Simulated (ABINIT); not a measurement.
# Band structure of AlAs

AlAs (space group F4̄3m, No. 216), with a = 5.661 Å. The bands below were taken from a PBE calculation by ABINIT (a plane-wave cutoff of 1197 eV). Dots are the computed points. Zero is the top of the valence band.

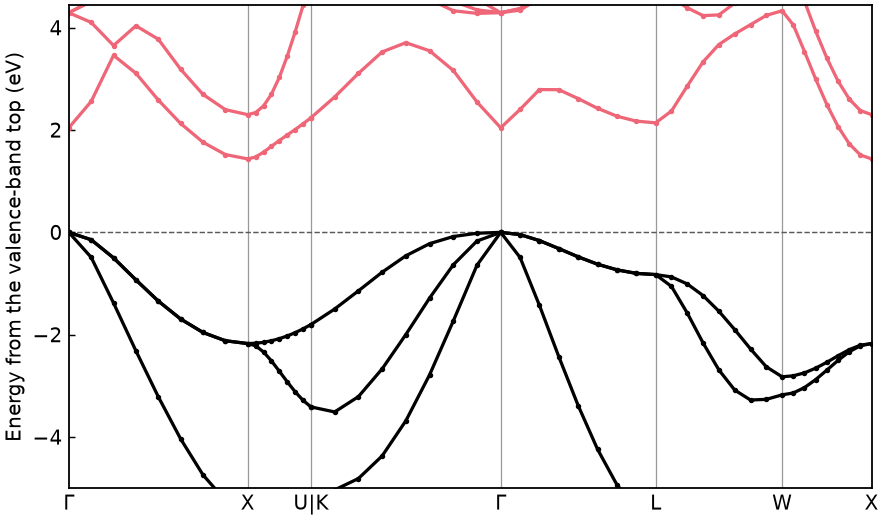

Along this path the valence-band top lies at Γ and the conduction-band bottom at X. The gap between them is 1.44 eV and indirect; the smallest vertical gap is 2.04 eV, at Γ. Gaps from PBE tend to fall short of measured ones, often by a third or more. The run leaves out spin–orbit coupling, which splits some of these bands by up to a few tenths of an eV.

| point | highest filled (eV) | lowest empty (eV) | difference (eV) |
| --- | --- | --- | --- |
| Γ | 0.00 | 2.04 | 2.04 |
| X | −2.17 | 1.44 | 3.61 |
| U | −1.80 | 2.24 | 4.04 |
| K | −1.80 | 2.24 | 4.04 |
| L | −0.83 | 2.14 | 2.97 |
| W | −2.82 | 4.33 | 7.15 |

Measured cost of this study's runs, whether or not they are used above (ABINIT, PBE, AlAs, 2 atoms, cutoff 44 Ha), all on 8 MPI ranks of Arm Neoverse V1, shared host:

| run | k-mesh | wall time |
| --- | --- | --- |
| SCF | 6×6×6 | 8.7 s |
| bands | – | 12 s |

Each time is that of one step. Some steps read the files of earlier runs, which need not all be listed here.
